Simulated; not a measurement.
**H_i (bond centre, by O) in CaO (Fm-3m), charge +1**

Wanted: the geometry of H_i (bond centre, by O) at charge +1 in CaO (Fm-3m), and the states that it brings. We take a cell of 54 host atoms with 1 H put in.

Calculated with an electronic-structure code; plane-wave PAW DFT, r2SCAN and PBEsol; relaxation and single points of a defect supercell at fixed charge in a uniform background.

**1. Set-up**

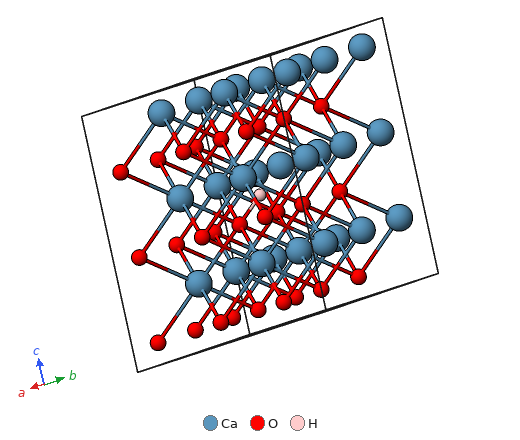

The cell as given, slightly off an axis (calcium blue, oxygen red, hydrogen pink).

The cell holds 55 atoms: 27 Ca, 27 O and 1 H. Its edges and angles: a = 10.173 Å, b = 10.173 Å, c = 10.173 Å, α = 60.0°, β = 60.0°, γ = 60.0°. It derives from CaO (space group Fm-3m). Nearest the centre at fractional (0.417, 0.583, 0.583): H55 at 0.00 Å, O28 at 1.20 Å, Ca35 at 1.20 Å, Ca51 at 2.68 Å, Ca47 at 2.68 Å, Ca29 at 2.68 Å, Ca33 at 2.68 Å, O16 at 2.68 Å. The cell carries charge +1.

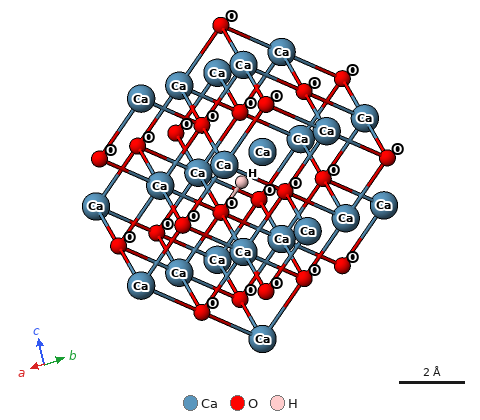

The atoms within 5 Å of the centre.

As a file:

```xyz
55
Lattice="0.0000 7.1931 7.1931 7.1931 0.0000 7.1931 7.1931 7.1931 0.0000" Properties=species:S:1:pos:R:3 pbc="T T T"
Ca    0.0000    0.0000    0.0000
O     2.3977    2.3977    2.3977
Ca    2.3977    2.3977    0.0000
O     4.7954    4.7954    2.3977
Ca    4.7954    4.7954    0.0000
O     7.1931    7.1931    2.3977
Ca    2.3977    0.0000    2.3977
O     4.7954    2.3977    4.7954
Ca    4.7954    2.3977    2.3977
O     7.1931    4.7954    4.7954
Ca    7.1931    4.7954    2.3977
O     9.5908    7.1931    4.7954
Ca    4.7954    0.0000    4.7954
O     7.1931    2.3977    7.1931
Ca    7.1931    2.3977    4.7954
O     9.5908    4.7954    7.1931
Ca    9.5908    4.7954    4.7954
O    11.9885    7.1931    7.1931
Ca    0.0000    2.3977    2.3977
O     2.3977    4.7954    4.7954
Ca    2.3977    4.7954    2.3977
O     4.7954    7.1931    4.7954
Ca    4.7954    7.1931    2.3977
O     7.1931    9.5908    4.7954
Ca    2.3977    2.3977    4.7954
O     4.7954    4.7954    7.1931
Ca    4.7954    4.7954    4.7954
O     7.1931    7.1931    7.1931
Ca    7.1931    7.1931    4.7954
O     9.5908    9.5908    7.1931
Ca    4.7954    2.3977    7.1931
O     7.1931    4.7954    9.5908
Ca    7.1931    4.7954    7.1931
O     9.5908    7.1931    9.5908
Ca    9.5908    7.1931    7.1931
O    11.9885    9.5908    9.5908
Ca    0.0000    4.7954    4.7954
O     2.3977    7.1931    7.1931
Ca    2.3977    7.1931    4.7954
O     4.7954    9.5908    7.1931
Ca    4.7954    9.5908    4.7954
O     7.1931   11.9885    7.1931
Ca    2.3977    4.7954    7.1931
O     4.7954    7.1931    9.5908
Ca    4.7954    7.1931    7.1931
O     7.1931    9.5908    9.5908
Ca    7.1931    9.5908    7.1931
O     9.5908   11.9885    9.5908
Ca    4.7954    4.7954    9.5908
O     7.1931    7.1931   11.9885
Ca    7.1931    7.1931    9.5908
O     9.5908    9.5908   11.9885
Ca    9.5908    9.5908    9.5908
O    11.9885   11.9885   11.9885
H     8.3919    7.1931    7.1931
```

Known beforehand: the electronic dielectric constant, 3.85, and the static one, 16.67, computed on the host (DFPT, PBEsol, on the r2SCAN cell), and a cell off the functional's own equilibrium shifts the ionic part.

The cell's shortest repeat is 10.2 Å.

**2. Geometry, r2SCAN**

Random displacements of about 0.05 Å break the site symmetry at the start, so that the relaxation can reach a distorted minimum if there is one. Forces are taken at one point at (¼, ¼, ¼). The cell holds 1 electron fewer than the neutral one, with a uniform background that keeps it neutral on the whole.

The input, qp1.relax/input.yaml:

```yaml
crystal:
  lattice:
    - [0.0, 2.39769239, 2.39769239]
    - [2.39769239, 0.0, 2.39769239]
    - [2.39769239, 2.39769239, 0.0]
  atoms:
    - { symbol: Ca, position: [0.0, 0.0, 0.0] }
    - { symbol: O, position: [0.5, 0.5, 0.5] }
  supercell: [3, 3, 3]
  defects:
    - { interstitial: { symbol: H, position: [0.416667, 0.583333, 0.583333] } }
total_charge: 1
basis:
  ecutwfc: 500
  xc_grid: 2
hamiltonian:
  xc: r2scan
  pseudopotentials: { kind: paw, paw: { folder: soft_1 } }
kpoints:
  mp_grid: { grid: [1, 1, 1], shift: [0.25, 0.25, 0.25] }
scf:
  occupations: { method: fixed }
  max_iter: 60
output:
  forces: true
  charged_corrections: { epsilon: 3.85, static_epsilon: 16.67 }
relax:
  f_tol: 0.02
  max_steps: 80
  random_displacement: { amplitude: 0.05, seed: 9171 }
checkpoint:
  write: "../qp1.relax.run"
  compress: false
  write_wavefunctions: true
  write_every: 100000
```

Launch:

```bash
$ dft run input.yaml --threads 4 --pin off --max-ram 7536MiB --backend cpu --events-out ev --progress --plain --runs-dir out
```

Numbers of over 12 decimals in the logs are rounded to 6 here.

The program printed:

```text
[... repeated set-up lines and file paths are left out, and long positions are rounded to six places ...]
Engine: dft, aarch64-unknown-linux-gnu
Pseudopotentials: kind: paw
Pseudopotential: Ca, paw, valence charge 10, recommended cutoff 500 eV (meta_gga), soft_1/Ca.paw
Pseudopotential: O, paw, valence charge 6, recommended cutoff 500 eV (meta_gga), soft_1/O.paw
Pseudopotential: H, paw, valence charge 1, recommended cutoff 500 eV (meta_gga), soft_1/H.paw
Functional definition: r2SCAN
  parameter k0 = 0.174
  parameter k1 = 0.065
  parameter a1 = 4.9479
  exchange = r2scan_x(k0 = k0, k1 = k1, a1 = a1)
  correlation = r2scan_c
Crystal: 55 atoms, lattice volume = 744.345 Å³
Basis set: ecut = 500 eV, 18883 PW (Γ), exchange–correlation on 150×150×150 points (8 copies of the dense FFT grid, shifted against one another)
Bands: 271, of which v1, the nominal top of the filled ones, is band 216 counted from 1 (215 counted from 0)
Symmetry: 1 space group operations
k-points: 1
Non-local potential: Ca, projectors of the file, l = 0: 3, l = 1: 2, l = 2: 2
Non-local potential: O, projectors of the file, l = 0: 2, l = 1: 2, l = 2: 1
Non-local potential: H, projectors of the file, l = 0: 2, l = 1: 1
PAW form: soft (Blöchl's): semilocal exchange-correlation on the pseudo side does not see the compensation charge
PAW frozen core: Ca, regenerated for the run's functional (the file was generated under x = pbe(κ = 0.804, μ = 0.219515), c = pbe(β = 0.066725))
PAW frozen core: O, regenerated for the run's functional (the file was generated under x = pbe(κ = 0.804, μ = 0.219515), c = pbe(β = 0.066725))
PAW one-centre angular grid: Ca, 302 points (default); XC on 160 Gauss nodes
PAW one-centre angular grid: O, 302 points (default); XC on 160 Gauss nodes
PAW one-centre angular grid: H, 302 points (default); XC on 160 Gauss nodes
Initial density: superposition of atomic densities (chi_scale 0.1, normalization cell, long waves kept (reshape's long-wave potential 0.05 eV rms))
Initial wavefunctions: pseudopotential atomic-orbital guess
Functional: x = r2scan, c = r2scan; τ floored in thin density (d = 2e-4 eV/Å³)
SCF iter   1: F=—  HF=-64662.760334 eV  |F-HF|=—  |Δ(HF+E_count)|=         —  Δρ=8.68e-2  dr2=4.97e1  dr2_τ=1.30e0  ethr=3.10e-3  ⟨swp⟩=11.0  Hψ=995  notcnv=0  defer=55
preconditioner: auto → Resta (q_TF=auto, 2.492 Å⁻¹)  ε∞=3.1  [insulator: Δε(μ)=3.173 eV  Ē_g=18.471 eV  n_scr=180 (ndim 8)  ℏωp=26.5 eV  f_vac=0.000  ε∞_Penn≈3.1]
SCF iter   2: F=—  HF=-64657.567861 eV  |F-HF|=—  |Δ(HF+E_count)|=    5.19e0  Δρ=3.66e-2  dr2=1.13e1  dr2_τ=1.54e0  ethr=3.10e-3  ⟨swp⟩=4.0  Hψ=597  notcnv=0  defer=52
SCF iter   3: F=—  HF=-64657.202516 eV  |F-HF|=—  |Δ(HF+E_count)|=   3.65e-1  Δρ=1.84e-2  dr2=2.48e0  dr2_τ=1.98e-1  ethr=2.61e-3  ⟨swp⟩=4.0  Hψ=381  notcnv=0  defer=51
SCF iter   4: F=—  HF=-64658.056106 eV  |F-HF|=—  |Δ(HF+E_count)|=   8.54e-1  Δρ=6.05e-3  dr2=3.00e-1  dr2_τ=1.44e-2  ethr=5.75e-4  ⟨swp⟩=5.0  Hψ=416  notcnv=0  defer=53
SCF iter   5: F=—  HF=-64658.111526 eV  |F-HF|=—  |Δ(HF+E_count)|=   5.54e-2  Δρ=2.72e-3  dr2=4.38e-2  dr2_τ=5.18e-3  ethr=6.94e-5  ⟨swp⟩=4.0  Hψ=564  notcnv=0  defer=53
SCF iter   6: F=—  HF=-64658.104875 eV  |F-HF|=—  |Δ(HF+E_count)|=   6.65e-3  Δρ=4.65e-4  dr2=1.05e-3  dr2_τ=1.49e-4  ethr=1.01e-5  ⟨swp⟩=5.0  Hψ=496  notcnv=0  defer=53
SCF iter   7: F=—  HF=-64658.107649 eV  |F-HF|=—  |Δ(HF+E_count)|=   2.77e-3  Δρ=2.97e-4  dr2=5.23e-4  dr2_τ=6.28e-5  ethr=2.43e-7  ⟨swp⟩=2.0  Hψ=505  notcnv=0  defer=53
SCF iter   8: F=—  HF=-64658.107565 eV  |F-HF|=—  |Δ(HF+E_count)|=   8.41e-5  Δρ=4.90e-5  dr2=1.05e-5  dr2_τ=1.76e-6  ethr=1.21e-7  ⟨swp⟩=3.0  Hψ=408  notcnv=0  defer=53
SCF iter   9: F=-64658.107571 eV  HF=-64658.107571 eV  |F-HF|=2.03e-8  |Δ(HF+E_count)|=   5.37e-6  Δρ=1.12e-5  dr2=5.75e-7  dr2_τ=9.26e-8  ethr=2.31e-9  ⟨swp⟩=4.0  Hψ=776  notcnv=0
SCF 1 converged in 9 iterations: F = -64658.107571 eV  dr2 = 5.75e-7
  greatest PAW one-centre occupation: 0.995 electrons in one spin orbital (limit 2), on the Ca atom at site 30 (counted from 0), in its partial waves of l = 0
relax step   1: F+E_penalty+E_count = -64658.10757063 eV  Δ(F+E_penalty+E_count) = +0.000e0 eV  max|allowed force component| = 1.976e1 eV/Å  Δτ_max = 0.0000 Å  (9 SCF iters, dr2 threshold 1.00e-5 eV, accepted)
[... the SCF cycles and remarks between the steps are left out from here to the last step ...]
relax step   2: F+E_penalty+E_count = -64661.81106515 eV  Δ(F+E_penalty+E_count) = -3.703e0 eV  max|allowed force component| = 1.241e1 eV/Å  Δτ_max = 0.1940 Å  (6 SCF iters, dr2 threshold 1.00e-4 eV, accepted)
relax step   3: F+E_penalty+E_count = -64663.32885380 eV  Δ(F+E_penalty+E_count) = -1.518e0 eV  max|allowed force component| = 7.189e0 eV/Å  Δτ_max = 0.2000 Å  (6 SCF iters, dr2 threshold 1.00e-4 eV, accepted)
relax step   4: F+E_penalty+E_count = -64664.50201382 eV  Δ(F+E_penalty+E_count) = -1.173e0 eV  max|allowed force component| = 1.483e0 eV/Å  Δτ_max = 0.2000 Å  (6 SCF iters, dr2 threshold 1.00e-4 eV, accepted)
relax step   5: F+E_penalty+E_count = -64664.66555139 eV  Δ(F+E_penalty+E_count) = -1.635e-1 eV  max|allowed force component| = 5.766e-1 eV/Å  Δτ_max = 0.2000 Å  (5 SCF iters, dr2 threshold 1.00e-4 eV, accepted)
relax step   6: F+E_penalty+E_count = -64664.73808887 eV  Δ(F+E_penalty+E_count) = -7.254e-2 eV  max|allowed force component| = 6.938e-1 eV/Å  Δτ_max = 0.2000 Å  (5 SCF iters, dr2 threshold 2.08e-5 eV, accepted)
relax step   7: F+E_penalty+E_count = -64664.77647593 eV  Δ(F+E_penalty+E_count) = -3.839e-2 eV  max|allowed force component| = 1.586e0 eV/Å  Δτ_max = 0.1952 Å  (5 SCF iters, dr2 threshold 7.27e-5 eV, accepted)
relax step   8: F+E_penalty+E_count = -64664.87116390 eV  Δ(F+E_penalty+E_count) = -9.469e-2 eV  max|allowed force component| = 8.203e-2 eV/Å  Δτ_max = 0.1797 Å  (6 SCF iters, dr2 threshold 1.00e-4 eV, accepted)
relax step   9: F+E_penalty+E_count = -64664.87442993 eV  Δ(F+E_penalty+E_count) = -3.266e-3 eV  max|allowed force component| = 1.319e-2 eV/Å  Δτ_max = 0.0272 Å  (6 SCF iters, dr2 threshold 4.21e-7 eV, accepted)
iter 1 solved again at ethr=3.86e-11 eV; its pass at ethr=3.10e-3 eV (dr2=1.67e-7 eV) is discarded
SCF iter   1: F=—  HF=-64664.874430 eV  |F-HF|=—  |Δ(HF+E_count)|=         —  Δρ=5.88e-6  dr2=1.67e-7  dr2_τ=2.36e-8  ethr=3.86e-11  ⟨swp⟩=1.0  Hψ=654  notcnv=0  defer=49
SCF iter   2: F=-64664.874430 eV  HF=-64664.874430 eV  |F-HF|=1.85e-8  |Δ(HF+E_count)|=   1.20e-8  Δρ=2.54e-6  dr2=2.88e-8  dr2_τ=5.58e-9  ethr=2.31e-11  ⟨swp⟩=3.0  Hψ=903  notcnv=0
SCF 10 converged in 2 iterations: F = -64664.874430 eV  dr2 = 2.88e-8
relax step  10: F+E_penalty+E_count = -64664.87442999 eV  Δ(F+E_penalty+E_count) = -6.176e-8 eV  max|allowed force component| = 1.346e-2 eV/Å  Δτ_max = 0.0000 Å  (2 SCF iters, accepted)
NSCF: frozen V_eff on 1 k-points
the band table was solved once a step of the walk had ended and its energy, with any forces and stress, was formed, with the checks that follow a solve (1242 applications of the Hamiltonian). They found nothing against the state; [...]
iter 1 solved again at ethr=6.66e-12 eV; its pass at ethr=3.10e-3 eV (dr2=2.88e-8 eV) is discarded
SCF iter   1: F=—  HF=-64664.874430 eV  |F-HF|=—  |Δ(HF+E_count)|=         —  Δρ=2.54e-6  dr2=2.88e-8  dr2_τ=5.57e-9  ethr=6.66e-12  ⟨swp⟩=1.0  Hψ=753  notcnv=0
SCF iter   2: F=-64664.874430 eV  HF=-64664.874430 eV  |F-HF|=7.90e-9  |Δ(HF+E_count)|=   1.39e-8  Δρ=1.48e-6  dr2=1.14e-8  dr2_τ=1.06e-9  ethr=6.66e-12  ⟨swp⟩=3.0  Hψ=680  notcnv=0
SCF 11 converged in 2 iterations: F = -64664.874430 eV  dr2 = 1.14e-8
NSCF: frozen V_eff on 1 k-points
the band table was solved once a step of the walk had ended and its energy, with any forces and stress, was formed, with the checks that follow a solve (883 applications of the Hamiltonian). They found nothing against the state; [...]
SCF converged after 2 iterations
Free energy (F): -64664.874430 eV
Harris-Foulkes:  -64664.874430 eV  (|F-HF|=7.90e-9)
Internal energy: -64664.874430 eV  (E = F + TS)
E sigma→0 (E₀):  -64664.874430 eV
Fermi energy:    7.398094 eV
--- Per-component energies (eV) ---
  E_band       = -3047.018130
  E_kinetic    = 11528.800279
  E_local      = -24010.665006  (includes V_loc(G=0)·N_el)
  E_nonlocal   = 3814.661673
  E_hartree    = 7969.537911
  E_xc         = -5406.684231
  E_vxc        = -7698.905367  (∫ρ·V_xc dr)
  E_paw        = -27967.028138  (= ΣΔE_a)
  E_vpaw       = -3093.000833  (= ΣTr[D̂ρ^β])
  E_aug_tail   = 0.007119  (compensation charges beyond the density's cutoff)
  E_vtau       = 473.008231  (kinetic-family band-sum trace: ∫τ·v_τ [+ j·A + Jᵃ·Aᵃ] dr)
  E_ewald      = -30586.683658
  E_core_change = -6.820380  (= ΣΔE_core)
  E_smearing   = -0.000000  (= −TS)
  E_closure    = -0.000000  (closes the sum)
  E_deformation_potential = 19.360859  (in the stress; not in F)
  Σ components = -64664.874430   (vs F -64664.874430, Δ=0.00e0)
--- Forces (eV/Å), atoms counted from 1 ---
  atom   1  Ca     0.00400318    -0.00053667    -0.00037194
  atom   2  O      0.00068899    -0.00003281     0.00051838
  [... 9 atoms left out ...]
  atom  12  O      0.00285647    -0.00039240     0.00021372
  [... 3 atoms left out ...]
  atom  16  O      0.00267561     0.00056469    -0.00055983
  [... 11 atoms left out ...]
  atom  28  O     -0.00946419    -0.01362937    -0.01448778
  atom  29  Ca     0.00174217    -0.00055204     0.00465318
  [... 3 atoms left out ...]
  atom  33  Ca     0.00318315     0.00363732    -0.00128375
  atom  34  O      0.00433651    -0.00166865     0.00297850
  atom  35  Ca    -0.00251207    -0.00570548    -0.00571541
  [... 11 atoms left out ...]
  atom  47  Ca    -0.00589695    -0.00270289    -0.00666828
  [... 3 atoms left out ...]
  atom  51  Ca    -0.00561502    -0.00694781    -0.00201867
  [... 3 atoms left out ...]
  atom  55  H      0.00998008     0.00881410     0.01116194
  max |Σ_I F_I| component: 6.05e-2 eV/Å
--- Charged-cell corrections in eV (Makov–Payne, q = +1.000 e, ε = 16.670) ---
  F (periodic)     = -64664.874430  (uncorrected; the corrections below are reported, never added to it)
  E_corr1          = +0.137647  (monopole, q²α_M/2εL)
  F Makov-Payne    = -64664.736783  (F + E_corr1; no measured alignment; for a localised charge, not one spread in a band: unchecked)
  no potential alignment in this run, which stands beside a crystal: run the host's input off dft write-host-input, and read the two finished runs by dft place-levels (neither reads a slab, a wire or a sheet, whose cell leaves a vacuum)
--- Band table (eV) ---
  k-point 0: bands = ["-31.6308", "-31.6043", "-31.6039", "-31.6034", [... 263 left out ...] "15.8811", "15.9240", "15.9247", "15.9372"]
--- Relaxed structure (10 steps of the walk, 10 accepted, 0 SCFs on fresh bases) ---
  F+E_penalty+E_count = -64664.87442999 eV   max|allowed force component| = 1.346e-2 eV/Å
  atoms:
    - { symbol: Ca, position: [-0.001914, 0.001653, 0.001170] }
    - { symbol: O, position: [0.163800, 0.167462, 0.167011] }
    [... 9 atoms left out ...]
    - { symbol: O, position: [0.164058, 0.502068, 0.833117] }
    [... 3 atoms left out ...]
    - { symbol: O, position: [0.164061, 0.833571, 0.501598] }
    [... 11 atoms left out ...]
    - { symbol: O, position: [0.498530, 0.501980, 0.501478] }
    - { symbol: Ca, position: [0.326374, 0.329923, 0.673237] }
    [... 3 atoms left out ...]
    - { symbol: Ca, position: [0.326380, 0.673712, 0.329438] }
    - { symbol: O, position: [0.496991, 0.828564, 0.500110] }
    - { symbol: Ca, position: [0.312990, 0.679628, 0.679144] }
    [... 11 atoms left out ...]
    - { symbol: Ca, position: [0.676080, 0.316538, 0.679137] }
    [... 3 atoms left out ...]
    - { symbol: Ca, position: [0.676008, 0.679549, 0.316202] }
    [... 3 atoms left out ...]
    - { symbol: H, position: [0.536991, 0.540499, 0.540358] }
```

Wall time 2.9 min (4 threads of Arm Neoverse V1, shared host); peak memory 1.9 GiB; 11 min of CPU time.

The steps of the relaxation:

```
step  energy less that of the first step (eV)  largest force component (eV/Å)
   1                                   0.0000                         19.7572
   2                                  -3.7035                         12.4087
   3                                  -5.2213                          7.1891
   4                                  -6.3944                          1.4832
   5                                  -6.5580                          0.5766
   6                                  -6.6305                          0.6938
   7                                  -6.6689                          1.5857
   8                                  -6.7636                          0.0820
   9                                  -6.7669                          0.0132
  10                                  -6.7669                          0.0135
```

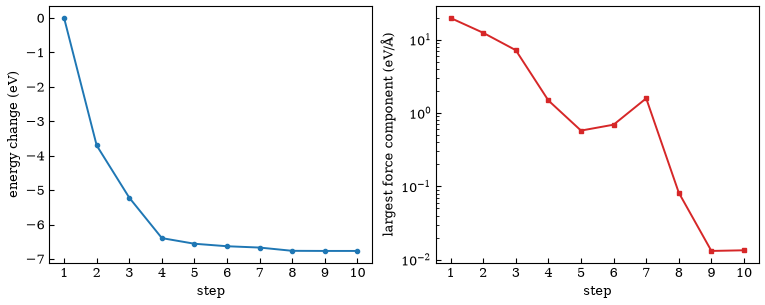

Energy and largest force along the relaxation.

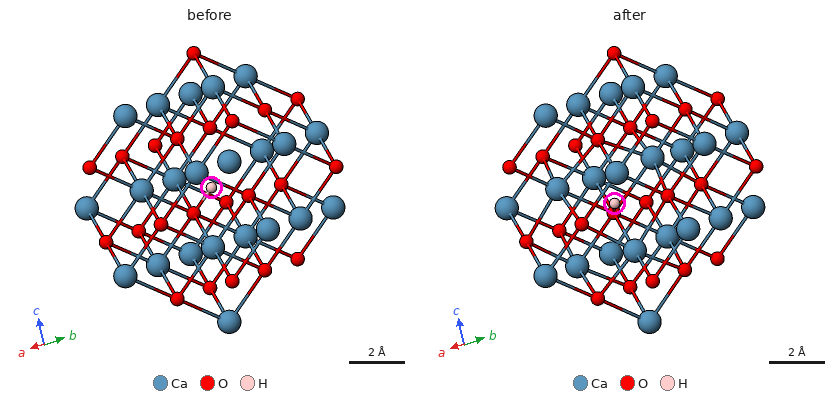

Before and after: the atoms that start within 5 Å of the centre. H55, which moves most, is ringed if it is among them.

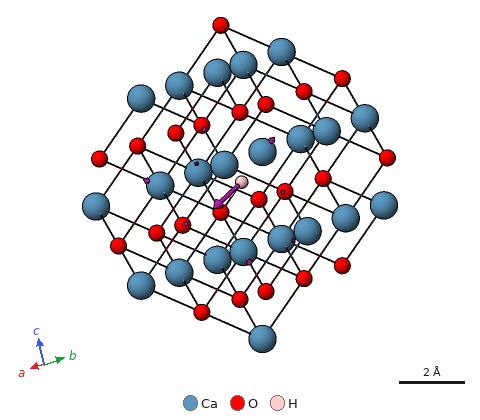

Displacements in the relaxation from the typed sites near the centre, exaggerated, the mean shift taken out; the longest in the cell stands for 1.00 Å.

The atoms that moved most (Å, from the sites as typed, ahead of the random displacement, the mean shift of all atoms taken out):

```
atom      dx      dy      dz  length
 H55  -0.618   0.560   0.558   1.003
Ca35   0.182  -0.053  -0.053   0.197
Ca47  -0.032   0.161  -0.053   0.172
Ca51  -0.031  -0.053   0.160   0.171
 O46   0.004  -0.055  -0.055   0.078
Ca33   0.022  -0.075   0.001   0.078
Ca29   0.022   0.001  -0.074   0.078
 O30  -0.035  -0.056  -0.017   0.068
```

The largest force component ends at 0.0135 eV/Å, within the tolerance of 0.02 eV/Å. The energy fell by 6.77 eV, counted from the randomly displaced start.

Neighbours of H55 at the end:

```
atom  distance (Å)
 O28         0.962
Ca47         2.178
Ca35         2.178
Ca51         2.180
 O30         2.585
 O34         2.587
 O46         2.588
Ca29         3.131
Ca45         3.133
Ca33         3.133
Ca53         3.135
```

[end of part 1 of 2]

[Logs are printed without paths, hosts, clocks, repeated set-up lines and the standing remarks that a program may print on its own settings, such as how far it seeks lower states.]

[Hosts, paths, dates, database ids (printed as entryN), source tags and the programs' standing remarks are cut or masked in the printed files.]

[A defect's name tells the site on which it was built; relaxed atoms can leave that site.]

[For some hosts the program warned that the k-mesh of the response run may be too coarse for force constants and the static dielectric constant; such warnings are not shown here.]
